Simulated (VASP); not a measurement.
# Atomic motion in the optical modes of TiSe₂

TiSe₂ (space group P3̄m1, No. 164); a = 3.493 Å and c = 5.740 Å. The arrows show how the atoms move in one of the vibrations at the zone centre; half a period later all arrows turn round. Modes computed with PBEsol+D3(BJ)+U in VASP, at the computed lattice constants.

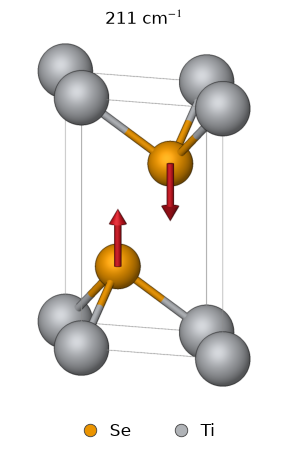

The mode at 211 cm⁻¹: the Ti atom stays at rest and the Se atoms move.

Below a transition temperature real TiSe₂ is distorted by a charge-density wave; this is the undistorted cell.

Measured cost: 4.5 min on 4 MPI ranks of Intel Xeon 6975P-C (Granite Rapids), shared host (VASP, finite displacements, PBEsol+U+D3(BJ), spin-polarised, TiSe2, 3 atoms, k-mesh 12×12×6, cutoff 450 eV).
